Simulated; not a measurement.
**MgGeH (quartet): correlated methods under varied settings at distance Mg2–H3 = 2.684 Å**

Aim: run MgGeH (quartet) at one geometry under a spread of methods and options, and see what each costs and gives.

Method: the settings change from run to run; program: unnamed code, Gaussian basis.

18 further runs of the same task are left out: 15 that didn't finish, 3 set aside as unsound or not needed.

### 1 The system

The geometry derives from a PBE0/def2-TZVP stationary point (not a proven minimum). One bond is set to the value named and the two fragments are kept rigid. No spin-orbit coupling is included. The filled d shell of Ge may be among the frozen orbitals whatever the setting's name suggests; the logs give the count.

3 atoms, charge 0, spin multiplicity 4.

Atoms are counted from 1 here; the program's logs count them from 0.

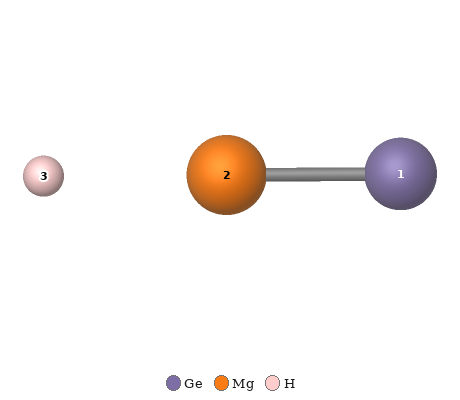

The geometry (germanium purple, magnesium orange, hydrogen pink); atoms are numbered from 1 in the order of the file.

### 2 CCSD(T) on ROHF/def2-mTZVP

Contents of in.yaml:

```yaml
crystal:
  periodic: [false, false, false]
  atoms:
    - {symbol: Ge, position_ang: [0.000000, 0.000000, -2.596412]}
    - {symbol: Mg, position_ang: [0.000000, 0.000000, -0.043794]}
    - {symbol: H, position_ang: [0.000000, 0.000000, 2.640206]}
basis:
  gaussian: {orbitals: def2-mTZVP, fitting: {mean_field: def2-universal-jkfit}}
magnetization: {spin_polarized: false, initial_magnetization: 3}
correlation: {method: ccsd_t, electrons: valence}
accuracy: high
scf: {omitted_lower_state_checks: [cluster_reference]}
```

Started as:

```console
> dft run in.yaml --threads 1 --pin off --events-out ev --progress --plain --max-ram 2393MiB
```

Log (excerpt; [...] marks lines left out):

```text
Functional definition: HF
  name "HF"
  cite "Fock, Z. Phys. 61, 126 (1930) doi:10.1007/BF01340294"
  parent pbe
[...]
396 factors; integrals over basis functions are off by at most 1.2e0 eV
[...]
mean field -61917.62566309 eV, -2275.4307738445 hartree, gradient 1.6e-8 eV, S^2 3.750000; 2 other end points of the search recorded, 0 dependent functions left out
10 core orbitals not correlated: weight in the atoms' cores, before any rotation towards them, 1.000 or more for the frozen orbitals, at most 0.000 for the correlated occupied ones
reference -61917.62566309 eV, -2275.4307738445 hartree; 14, 11 occupied and 29, 32 virtual orbitals, 396 factors
second order -7.23425470 eV of doubles, -0.03783375 eV of singles
cycle   1  -7.44402557 eV  change   -1.7e-1 eV  update   1.0e-1
[...]
cycle  30  -8.01499896 eV  change  -2.2e-10 eV  update   2.3e-9
perturbative correction -0.23916500 eV, -0.0087891517 hartree
Total energy: -61925.87982705 eV, -2275.7341087752 hartree
Checks for a lower state left out: cluster_reference
```

Run time: 5.5 s. Hardware: 1 thread of Arm Neoverse V1, shared host.

From the report: correlation -8.2542 eV; T1 0.041; largest double amplitude 0.22.

### 3 MRCISD+Q(3,6)/6-31G

Contents of in.yaml:

```yaml
crystal:
  periodic: [false, false, false]
  atoms:
    - {symbol: Ge, position_ang: [0.000000, 0.000000, -2.596412]}
    - {symbol: Mg, position_ang: [0.000000, 0.000000, -0.043794]}
    - {symbol: H, position_ang: [0.000000, 0.000000, 2.640206]}
basis:
  gaussian: {orbitals: 6-31G}
magnetization: {spin_polarized: false, initial_magnetization: 3}
correlation: {method: fic_mrcisd_q, electrons: outside_noble_gas, active_space: {window: {electrons: 3, orbitals: 6}}}
scf: {lower_state_search: off}
```

Same command.

Log (excerpt; [...] marks lines left out):

```text
Functional definition: HF
  name "HF"
  cite "Fock, Z. Phys. 61, 126 (1930) doi:10.1007/BF01340294"
  parent pbe
[...]
414 factors; integrals over basis functions are off by at most 3.3e-4 eV
[...]
mean field -61908.51782146 eV, -2275.0960668380 hartree, gradient 2.4e-6 eV, S^2 3.750000; 0 other end points of the search recorded, 0 dependent functions left out
reference -61908.51782146 eV, -2275.0960668380 hartree; 24, 21 occupied and 20, 23 virtual orbitals, 414 factors
state -61908.65352005 eV, -2275.1010536693 hartree
contracted CI cycle   1: correlation 0.00000000 eV, 0.0000000000 hartree, residual 6.97e0 eV
contracted CI cycle   2: correlation -1.48687316 eV, -0.0546415808 hartree, residual 2.33e0 eV
contracted CI cycle   3: correlation -1.71624832 eV, -0.0630709625 hartree, residual 1.10e0 eV
[...]
contracted CI cycle   6: correlation -1.78357827 eV, -0.0655452925 hartree, residual 1.47e-1 eV
contracted CI cycle   7: correlation -1.78457639 eV, -0.0655819726 hartree, residual 9.11e-2 eV
contracted CI cycle   8: correlation -1.78498708 eV, -0.0655970652 hartree, residual 5.36e-2 eV
contracted CI cycle   9: correlation -1.78509204 eV, -0.0656009226 hartree, residual 2.41e-2 eV
contracted CI cycle  10: correlation -1.78511250 eV, -0.0656016744 hartree, residual 1.03e-2 eV
contracted CI cycle  11: correlation -1.78511620 eV, -0.0656018105 hartree, residual 4.36e-3 eV
contracted CI cycle  12: correlation -1.78511694 eV, -0.0656018376 hartree, residual 1.86e-3 eV
contracted CI cycle  13: correlation -1.78511709 eV, -0.0656018430 hartree, residual 9.15e-4 eV
state -61908.65352005 eV, -2275.1010536693 hartree; corrected -61910.70682772 eV, -2275.1765113345 hartree
Total energy: -61910.70682772 eV, -2275.1765113345 hartree
Checks for a lower state left out: stability, starts, cluster_reference, orbital_swaps, neighbouring_geometries, increment
```

Run time: 1.7 s. Hardware: 1 thread of Arm Neoverse V1, shared host.

From the report: 8 determinants; active occupations 0.99, 0.99, 0.99, 0.01, 0.01, 0.01.

### 4 CASCI(5,6)/6-31G

Edit in.yaml of step 3 so:

```diff
@@ -9,3 +9,3 @@
 magnetization: {spin_polarized: false, initial_magnetization: 3}
-correlation: {method: fic_mrcisd_q, electrons: outside_noble_gas, active_space: {window: {electrons: 3, orbitals: 6}}}
+correlation: {active_space: {window: {electrons: 5, orbitals: 6}, fixed_orbitals: true}}
 scf: {lower_state_search: off}
```

The command is unchanged.

Log (excerpt; [...] marks lines left out):

```text
Functional definition: HF
  name "HF"
  cite "Fock, Z. Phys. 61, 126 (1930) doi:10.1007/BF01340294"
  parent pbe
[...]
414 factors; integrals over basis functions are off by at most 3.3e-4 eV
[...]
mean field -61908.51782146 eV, -2275.0960668380 hartree, gradient 2.4e-6 eV, S^2 3.750000; 0 other end points of the search recorded, 0 dependent functions left out
reference -61908.51782146 eV, -2275.0960668380 hartree; 24, 21 occupied and 20, 23 virtual orbitals, 414 factors
state -61908.76927239 eV, -2275.1053074893 hartree
WARN: the results are in doubt because the space or a class takes a part of the degenerate orbitals at 1.2707 eV
Total energy: -61908.76927239 eV, -2275.1053074893 hartree
In doubt: the space or a class takes a part of the degenerate orbitals at 1.2707 eV
Checks for a lower state left out: stability, starts, cluster_reference, orbital_swaps, neighbouring_geometries, increment
```

It took 0.51 s on 1 thread of Arm Neoverse V1, shared host.

From the report: 28 determinants; active occupations 1.95, 1.00, 1.00, 1.00, 0.04, 0.00. Mind the lines of doubt at the end of the log.

### 5 CCSDT on ROHF/6-31G

Edit in.yaml of step 4 so:

```diff
@@ -9,3 +9,5 @@
 magnetization: {spin_polarized: false, initial_magnetization: 3}
-correlation: {active_space: {window: {electrons: 5, orbitals: 6}, fixed_orbitals: true}}
-scf: {lower_state_search: off}
+correlation: {method: ccsdt, electrons: outside_noble_gas}
+accuracy: high
+scf: {omitted_lower_state_checks: [cluster_reference]}
+output: {forces: true}
```

The command is unchanged.

Log (excerpt; [...] marks lines left out):

```text
Functional definition: HF
  name "HF"
  cite "Fock, Z. Phys. 61, 126 (1930) doi:10.1007/BF01340294"
  parent pbe
[...]
718 factors; integrals over basis functions are off by at most 3.8e-9 eV
[...]
mean field -61908.51792633 eV, -2275.0960706919 hartree, gradient 7.7e-8 eV, S^2 3.750000; 2 other end points of the search recorded, 0 dependent functions left out
19 core orbitals not correlated: weight in the atoms' cores, before any rotation towards them, 0.999 or more for the frozen orbitals, at most 0.000 for the correlated occupied ones
reference -61908.51792633 eV, -2275.0960706919 hartree; 5, 2 occupied and 20, 23 virtual orbitals, 718 factors
second order -1.21555980 eV of doubles, -0.02275787 eV of singles
cycle   1  -1.60274581 eV  change   -3.6e-1 eV  update   9.6e-2
[...]
cycle  34  -2.11508941 eV  change   5.2e-10 eV  update  7.1e-10
[...]
Total energy: -61910.63301574 eV, -2275.1737987943 hartree
Atom 0 at     0.000000     0.000000    -2.596412 Å, force    -0.000000    -0.000000    -0.456226 eV/Å
Atom 1 at     0.000000     0.000000    -0.043794 Å, force     0.000000     0.000000     1.721043 eV/Å
Atom 2 at     0.000000     0.000000     2.640206 Å, force    -0.000000    -0.000000    -1.264817 eV/Å
Dipole moment:     0.000000    -0.000000     0.020906 e Å
Checks for a lower state left out: cluster_reference
```

Run time: 22 s. Hardware: 1 thread of Arm Neoverse V1, shared host.

From the report: correlation -2.1151 eV; T1 0.080; largest double amplitude 0.23.

### 6 BCCD on ROHF/pcseg-2

Contents of in.yaml:

```yaml
crystal:
  periodic: [false, false, false]
  atoms:
    - {symbol: Ge, position_ang: [0.000000, 0.000000, -2.596412]}
    - {symbol: Mg, position_ang: [0.000000, 0.000000, -0.043794]}
    - {symbol: H, position_ang: [0.000000, 0.000000, 2.640206]}
basis:
  gaussian: {orbitals: pcseg-2}
magnetization: {spin_polarized: false, initial_magnetization: 3}
correlation: {method: bccd, electrons: outside_noble_gas, diis_vectors: 1}
output: {forces: true}
```

Same command.

Log (excerpt; [...] marks lines left out):

```text
Functional definition: HF
  name "HF"
  cite "Fock, Z. Phys. 61, 126 (1930) doi:10.1007/BF01340294"
  parent pbe
[...]
532 factors; integrals over basis functions are off by at most 1.5e-3 eV
[...]
mean field -61918.29986810 eV, -2275.4555504215 hartree, gradient 1.2e-6 eV, S^2 3.750000; 8 other end points of the search recorded, 0 dependent functions left out
[...]
determinant -61918.29986810 eV, -2275.4555504215 hartree, with singles and doubles -61921.82518636 eV, -2275.5851034780 hartree
determinant -61917.81806707 eV, -2275.4378445602 hartree, with singles and doubles -61921.61305351 eV, -2275.5773077398 hartree
determinant -61917.67882355 eV, -2275.4327274555 hartree, with singles and doubles -61921.82669752 eV, -2275.5851590124 hartree
determinant -61916.74503279 eV, -2275.3984112779 hartree, with singles and doubles -61919.84735199 eV, -2275.5124194056 hartree
[...]
determinant -61917.67882355 eV, -2275.4327274555 hartree, with singles and doubles -61921.77106117 eV, -2275.5831144142 hartree
19 core orbitals not correlated: weight in the atoms' cores, before any rotation towards them, 1.000 or more for the frozen orbitals, at most 0.000 for the correlated occupied ones
reference -61918.29986810 eV, -2275.4555504215 hartree; 5, 2 occupied and 52, 55 virtual orbitals, 532 factors
second order -2.66433576 eV of doubles, -0.02168971 eV of singles
cycle   1  -3.51178410 eV  change   -1.5e-2 eV  update   2.5e-2
[...]
cycle  52  -3.50122286 eV  change    3.1e-7 eV  update   1.3e-6
[...]
Total energy: -61921.80109095 eV, -2275.5842179883 hartree
Atom 0 at     0.000000     0.000000    -2.596412 Å, force     0.000000     0.000000    -0.098343 eV/Å
Atom 1 at     0.000000     0.000000    -0.043794 Å, force    -0.000000    -0.000000     1.725811 eV/Å
Atom 2 at     0.000000     0.000000     2.640206 Å, force    -0.000000    -0.000000    -1.627468 eV/Å
Dipole moment:     0.000000    -0.000000    -0.064237 e Å
```

Wall time 29 s (1 thread of Arm Neoverse V1, shared host); peak memory 0.29 GiB.

From the report: correlation -3.5012 eV; largest double amplitude 0.12.

### 7 All runs side by side

Where basis and cores are those of an earlier FCI/6-31G run (-61910.6376 eV), and the state is the same kind, the miss against it is given. † marks a result that the program doubts.

| level | correlated | functions | energy (eV) | from FCI (meV) | time |
| --- | --- | --- | --- | --- | --- |
| CCSD(T) on ROHF/def2-mTZVP | valence | 53 | -61925.8798 |  | 5.5 s |
| MRCISD+Q(3,6)/6-31G | outside noble gas | 44 | -61910.7068 | -69.2 | 1.7 s |
| CASCI(5,6)/6-31G † |  | 44 | -61908.7693 | 1868.3 | 0.51 s |
| CCSDT on ROHF/6-31G | outside noble gas | 44 | -61910.6330 | 4.6 | 22 s |
| BCCD on ROHF/pcseg-2 | outside noble gas | 76 | -61921.8011 |  | 29 s |

### 8 What came out

```
quantity                       value
    runs                           5
quickest  CASCI(5,6)/6-31G †, 0.51 s
 slowest  BCCD on ROHF/pcseg-2, 29 s
```

What this shows: Total energies in different bases, with other cores or another treatment of relativity can't be set against each other. BCCD on ROHF/pcseg-2 took 57 times as long as CASCI(5,6)/6-31G †; the jobs differ in more than the method. Among the correlated runs with a miss given, it spans -69 to +5 meV. Hartree-Fock, CASSCF and CASCI lack dynamic correlation by design.
